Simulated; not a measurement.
# S_i (6-fold void) (−2) in a 72-atom cell of CdS (P6_3mc), part 2 of 2

Wanted: the geometry of S_i (6-fold void) at charge −2 in CdS (P6_3mc), and the states that it brings. We take a cell of 72 host atoms with 1 S put in.

Plane-wave PAW DFT, r2SCAN; relaxation and single points of a defect supercell at fixed charge in a uniform background.

So far: The starting structure; Relaxation, r2SCAN.

**2. Relaxation, r2SCAN (continued)**

Level of this step: plane-wave PAW DFT, r2SCAN; relaxation of all atoms of a defect supercell at fixed charge in a uniform background; PAW set soft_1.

The steps of the relaxation:

| step | energy less that of the first step (eV) | largest force component (eV/Å) |
| --- | --- | --- |
| 1 | 0.0000 | 2.1142 |
| 2 | -2.2994 | 0.7319 |
| 3 | -2.9355 | 0.8763 |
| 4 | -3.1326 | 0.8184 |
| 5 | -3.2429 | 0.1401 |
| 6 | -3.2577 | 0.0855 |
| 7 | -3.2602 | 0.0170 |
| 8 | -3.2602 | 0.0170 |

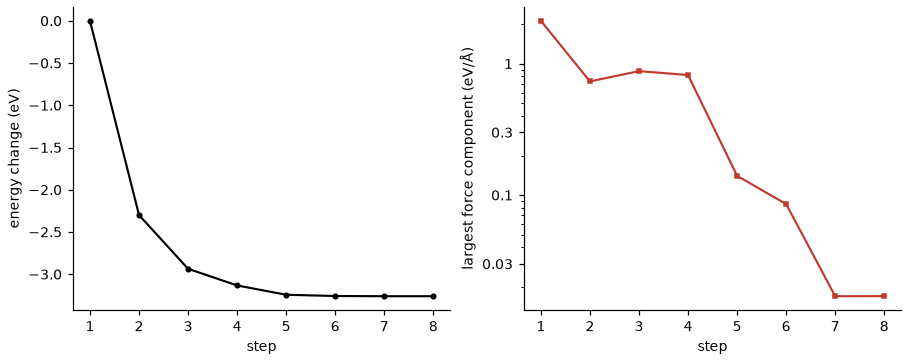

Energy and largest force along the relaxation.

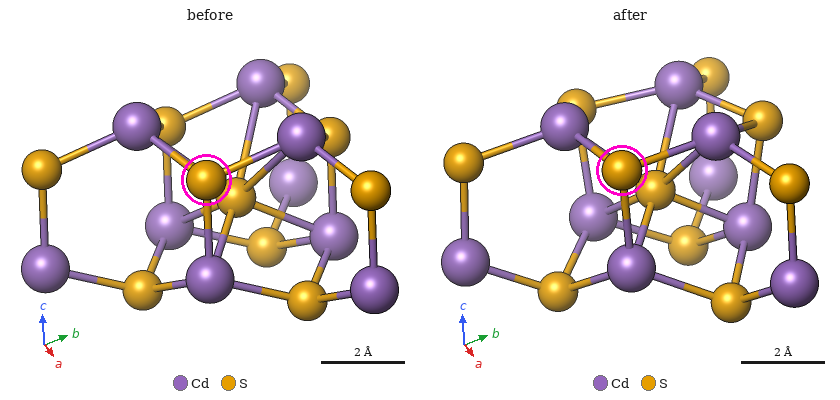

Before and after: the atoms that start within 5 Å of the centre. S60, which moves most, is ringed if it is among them.

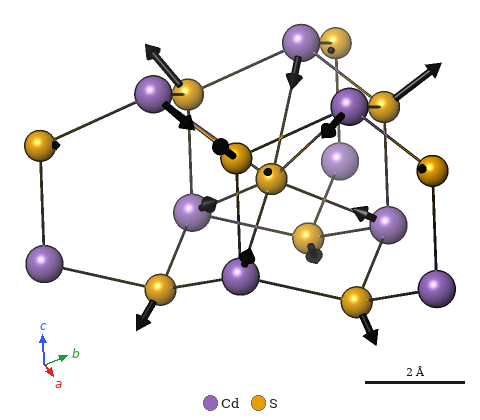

Displacements in the relaxation from the typed sites near the centre, exaggerated, the mean shift taken out; the longest in the cell stands for 0.41 Å.

The atoms that moved most (Å, from the sites as typed, ahead of the random displacement, the mean shift of all atoms taken out):

| atom | dx | dy | dz | length |
| --- | --- | --- | --- | --- |
| S60 | 0.307 | -0.174 | 0.203 | 0.407 |
| S36 | -0.289 | -0.154 | 0.205 | 0.386 |
| S68 | -0.014 | 0.322 | 0.204 | 0.381 |
| Cd57 | 0.201 | -0.117 | 0.201 | 0.307 |
| Cd9 | -0.177 | -0.107 | 0.200 | 0.287 |
| Cd49 | 0.002 | 0.203 | 0.196 | 0.283 |
| Cd33 | 0.010 | 0.193 | -0.199 | 0.277 |
| Cd65 | -0.160 | -0.103 | -0.197 | 0.274 |

The largest force component ends at 0.0170 eV/Å, within the tolerance of 0.02 eV/Å. The energy fell by 3.26 eV, counted from the randomly displaced start.

Neighbours of S73 at the end:

| atom | distance (Å) |
| --- | --- |
| Cd58 | 2.555 |
| Cd34 | 2.569 |
| Cd66 | 2.570 |
| Cd33 | 2.892 |
| Cd65 | 2.897 |
| Cd41 | 2.969 |
| S60 | 3.090 |
| S68 | 3.100 |
| S36 | 3.104 |

**3. Single point**

Defect states can disperse in a cell of this size, so the energy is taken again at a 2×2×2 shifted mesh, on the relaxed structure. This run also reports how far each state near the gap is spread.

The sampling is now a 2×2×2 shifted mesh.

qm2.point/input.yaml reads:

```yaml
crystal:
  checkpoint: "../qm2.relax.run"
  host: checkpoint
total_charge: -2
basis:
  ecutwfc: 500
  xc_grid: 2
hamiltonian:
  xc: r2scan
  pseudopotentials: { kind: paw, paw: { folder: soft_1 } }
kpoints:
  mp_grid: { grid: [2, 2, 2], shift: [0.5, 0.5, 0.5] }
scf:
  occupations: { method: fermi_dirac, width: 0.01 }
  max_iter: 100
output:
  forces: true
  eigenvalues: true
  charged_corrections:
    epsilon: [6.29, 6.29, 6.38]
    static_epsilon: [9.82, 9.82, 10.49]
    defect_position: [0.666667, 0.666667, 0.09425]
  eigenstates: { localisation: true }
  populations: true
  band_densities: [{ bands: [v1, v1] }, { bands: [c1, c1] }]
  write_density: true
  write_potential: true
  volumetric_format: npy
checkpoint:
  read: "../qm2.relax.run"
  write: "../qm2.point.run"
  compress: false
  write_wavefunctions: false
  write_every: 100000
```

Started as:

```console
$ dft run input.yaml --threads 5 --pin off --max-ram 37683MiB --backend cuda --events-out ev --progress --plain --runs-dir out
```

Numbers of over 12 decimals in the logs are rounded to 6 here.

Log:

```text
[...]
crystal.checkpoint: the structure is that of <dir>, a `relax` run, at its step 8: its result, under r2scan at a charge of -2 e; 73 atoms read, 0 with a starting moment; crystal.structure_sha256 for this input is
[...]
GPU FFT provider: cuFFT
GPU libraries: cuBLAS 13.8.2, cuFFT 12.4.0, cuSOLVER 12.3.4
Crystal: 73 atoms, lattice volume = 1829.072 Å³
Basis set: ecut = 500 eV, 46549 PW (Γ), exchange–correlation on 192×192×200 points (8 copies of the dense FFT grid, shifted against one another)
Bands: 567, of which v1, the nominal top of the filled ones, is band 472 counted from 1 (471 counted from 0)
Symmetry: 1 space group operations
[...]
k-points: 4 of 8 (time reversal used)
[...]
GPU buffer pool allocated for 921600 grid points (all kernels)
[...]
SCF iter   7: F=-331212.205516 eV  HF=-331212.205516 eV  |F-HF|=2.62e-9  |Δ(HF+E_count)|=   4.85e-8  Δρ=7.51e-7  dr2=1.21e-8  dr2_τ=6.50e-10  ethr=1.06e-11  ⟨swp⟩=15.8  Hψ=22302  notcnv=0
SCF 1 converged in 7 iterations: F = -331212.205516 eV  dr2 = 1.21e-8
[...]
SCF converged after 7 iterations
Free energy (F): -331212.205516 eV
[...]
Internal energy: -331212.205516 eV  (E = F + TS)
E sigma→0 (E₀):  -331212.205516 eV
Fermi energy:    7.990670 eV
[...]
--- Forces (eV/Å), atoms counted from 1 ---
  atom   1  Cd    -0.02110236     0.01290885     0.01412585
  atom   2  Cd     0.01882054    -0.00915193     0.01954301
  [... 30 atoms left out ...]
  atom  33  Cd    -0.01195095     0.01467758     0.00773489
  atom  34  Cd     0.01946812    -0.00159373     0.01676737
  [... 1 atom left out ...]
  atom  36  S      0.02725796     0.01821932    -0.01291710
  [... 4 atoms left out ...]
  atom  41  Cd     0.00544310    -0.00212145    -0.00858281
  [... 16 atoms left out ...]
  atom  58  Cd     0.00948896    -0.00821900     0.02370150
  [... 1 atom left out ...]
  atom  60  S      0.01944031    -0.01565122     0.00159934
  [... 4 atoms left out ...]
  atom  65  Cd    -0.02178483     0.00718137     0.00795616
  atom  66  Cd     0.00908707    -0.01646530     0.00949904
  [... 1 atom left out ...]
  atom  68  S      0.00072942    -0.01099501     0.00114755
  [... 4 atoms left out ...]
  atom  73  S     -0.03097987     0.00498756     0.01449431
  max |Σ_I F_I| component: 1.12e-2 eV/Å
[...]
F Makov-Payne    = n/a  (the rows are of the electrons' constant alone; dft place-levels tells what screens the charge)
[...]
--- Band table (eV) ---
[...]
[... further k-points left out ...]
--- Löwdin populations: 73 sites ---
  site symbol       q [e]
     0     Cd     18.7081
     1     Cd     18.7093
  [... 30 atoms left out ...]
    32     Cd     18.7125
    33     Cd     18.7059
  [... 1 atom left out ...]
    35      S      7.1045
  [... 4 atoms left out ...]
    40     Cd     18.7136
  [... 16 atoms left out ...]
    57     Cd     18.7065
  [... 1 atom left out ...]
    59      S      7.1074
  [... 4 atoms left out ...]
    64     Cd     18.7124
    65     Cd     18.7057
  [... 1 atom left out ...]
    67      S      7.1040
  [... 4 atoms left out ...]
    72      S      7.1414
  spilling = 0.007247 (of n_electrons = 944.000000)
--- Band densities, each state counted as filled ---
  window                                       electrons  max residual (eV)  cut levels
  bands: [v1, v1]                               2.000000             4.0e-9           0
  bands: [c1, c1]                               2.000000             1.0e-4           0
```

Run time: 18 s. Hardware: 1 × NVIDIA H100 80GB HBM3 with 5 threads of AMD EPYC 7R13 (Zen 3), shared host; peak memory 4.4 GiB.

Under r2SCAN at a 2×2×2 shifted mesh the largest force component on this structure is 0.04 eV/Å.

From eigenstates.tsv, first k-point; energies on the run's zero. The participation number counts the atoms that a state is spread over, of 73; bands count from 0.

| spin | band | energy (eV) | occupation | participation | largest share on | share |
| --- | --- | --- | --- | --- | --- | --- |
| both | 466 | 6.109 | 2.00 | 36.0 | S60 | 0.08 |
| both | 467 | 6.212 | 2.00 | 39.0 | S60 | 0.06 |
| both | 468 | 6.272 | 2.00 | 32.7 | S36 | 0.07 |
| both | 469 | 7.141 | 2.00 | 5.8 | S73 | 0.38 |
| both | 470 | 7.235 | 2.00 | 6.0 | S73 | 0.38 |
| both | 471 | 7.315 | 2.00 | 6.4 | S73 | 0.36 |
| both | 472 | 9.116 | 0.00 | 69.8 | Cd5 | 0.02 |
| both | 473 | 9.658 | 0.00 | 56.1 | Cd29 | 0.03 |
| both | 474 | 9.758 | 0.00 | 58.9 | Cd38 | 0.03 |
| both | 475 | 9.926 | 0.00 | 63.1 | Cd6 | 0.03 |
| both | 476 | 10.166 | 0.00 | 58.0 | Cd21 | 0.04 |

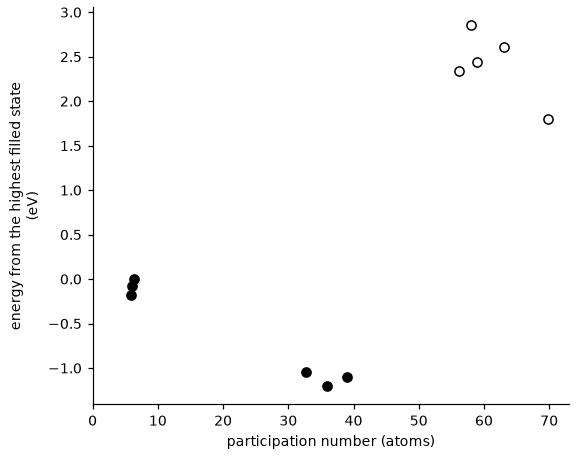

States next to the filling edge at the first k-point: energy against spread. Filled marks are occupied, open marks empty.

Under r2SCAN at the first k-point of a 2×2×2 shifted mesh, the highest filled state is spread over 6 of 73 atoms, and the lowest empty one, 1.80 eV above it, is spread over 70 of 73 atoms.

Löwdin populations of the atoms near the centre, and their excess over far atoms of the same element, which can also hold differences between inequivalent host sites (the log counts sites from 0):

| atom | distance from the centre (Å) | electrons | excess |
| --- | --- | --- | --- |
| S73 | 0.04 | 7.141 | 0.011 |
| Cd66 | 2.54 | 18.706 | -0.002 |
| Cd34 | 2.55 | 18.706 | -0.002 |
| Cd58 | 2.56 | 18.707 | -0.001 |
| Cd65 | 2.92 | 18.712 | 0.005 |
| Cd33 | 2.92 | 18.712 | 0.005 |
| Cd41 | 2.97 | 18.714 | 0.006 |
| S68 | 3.10 | 7.104 | -0.026 |

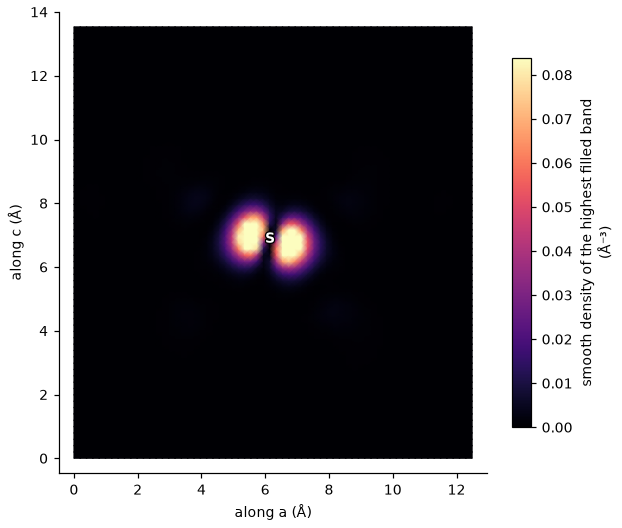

Smooth density of the highest filled band in the ac plane at fractional y = 0.667, through the centre, with atoms of S within 0.45 Å of it.

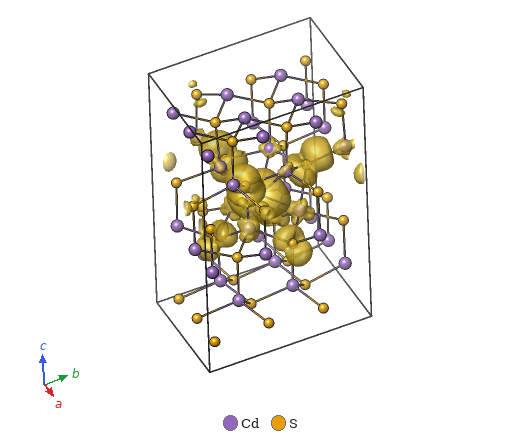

Surface of smooth density of the highest filled band = 0.0069 Å⁻³, which holds about 70 % of the integral of its size. Bonds to atoms that aren't drawn are left out.

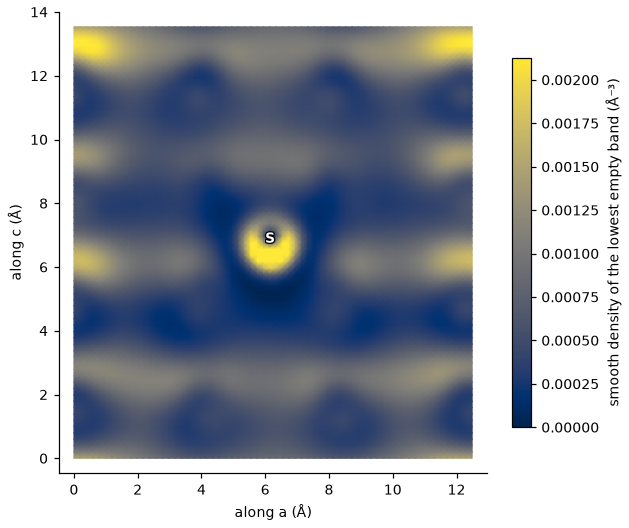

Smooth density of the lowest empty band in the ac plane at fractional y = 0.667, through the centre, with atoms of S within 0.45 Å of it.

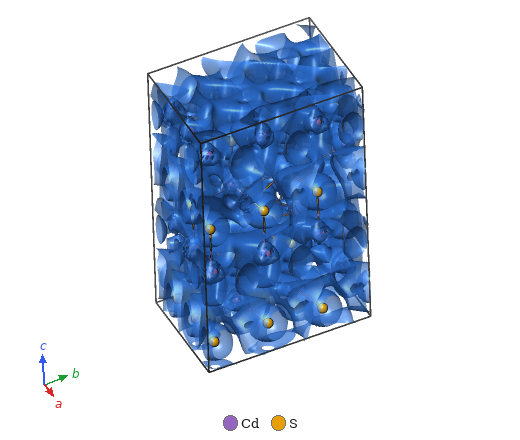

Surface of smooth density of the lowest empty band = 9.4e-4 Å⁻³, which holds about 70 % of the integral of its size. Bonds to atoms that aren't drawn are left out.

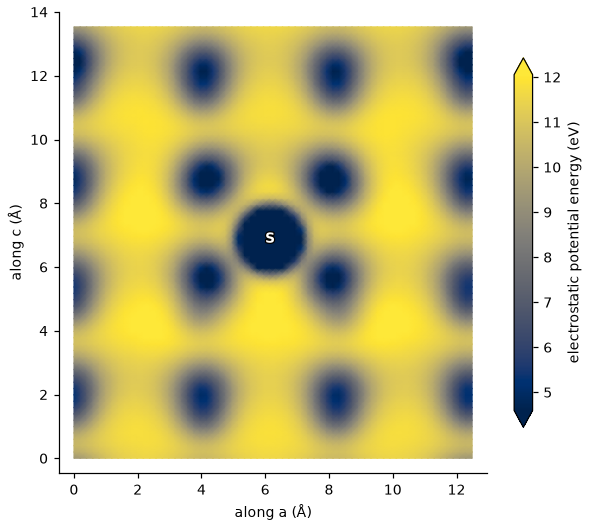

Electrostatic potential energy in the ac plane at fractional y = 0.667, through the centre, with atoms of S within 0.45 Å of it. With pseudopotentials it is smooth inside the atoms' cores, unlike the true potential.

From the caveats of place-levels on the r2SCAN run of this state at a 2×2×2 shifted mesh, each cut to its opening words:

- charge −2: it parts from the run at its places by a charge that spreads by about 2 Å along one vector (1.9 Å or more is wide), by its potential at epsilon [6.29, 6.29, [...]
- charge −2: its displacements don't fall off away from the defect: farther atoms stand 0.097 Å off the host's places

**4. Outcome**

```
charge                                                                 : −2
total moment                                                           : none, the run has no spin polarisation
energy gained in the first finished relaxation of this state as set up : 3.26 eV, from the start as set up
largest displacement from the places given at the start                : 0.41 Å
neighbours of S73                                                      : Cd 2.56, Cd 2.57, Cd 2.57, Cd 2.89, Cd 2.90, Cd 2.97 Å
highest filled state at the first k-point                              : spread over 6 of 73 atoms
lowest empty state at the first k-point                                : 1.80 eV above it, spread over 70 of 73 atoms
```

What this shows: At charge −2 the cell relaxes by 3.26 eV from its start (a figure that depends in part on that start) in its first finished relaxation; after the last one (r2SCAN) atoms stand up to 0.41 Å from the places given at the start; at the first k-point the highest filled state is spread over 6 of 73 atoms and the lowest empty one lies 1.80 eV above it. place-levels (r2SCAN) holds charge −2 at 0 μB, and puts (−1/−2) at 1.76 eV (no change of the lowest state) above the valence top, with a gap of 1.63 eV. The energy fell by 3.260 eV from the randomly displaced start; against the sites as typed, S60 ends farthest off, by 0.41 Å, once the mean shift is taken out. Against a neutral run at the same places, place-levels reads the difference in charge as wide (1.98 Å where it is widest against the cell, wide from 1.87 Å); the carrier so read can be that of either run. Keep in mind: r2SCAN makes the gap too small and tends to spread out bound carriers; spin–orbit coupling, which can matter with heavy atoms, is left out.

[Logs are printed without paths, hosts, clocks, repeated set-up lines and the standing remarks that a program may print on its own settings, such as how far it seeks lower states.]

[Hosts, paths, dates, database ids (printed as entryN), source tags and the programs' standing remarks are cut or masked in the printed files.]

[A defect's name tells the site on which it was built; relaxed atoms can leave that site.]

[For some hosts the program warned that the k-mesh of the response run may be too coarse for force constants and the static dielectric constant; such warnings are not shown here.]
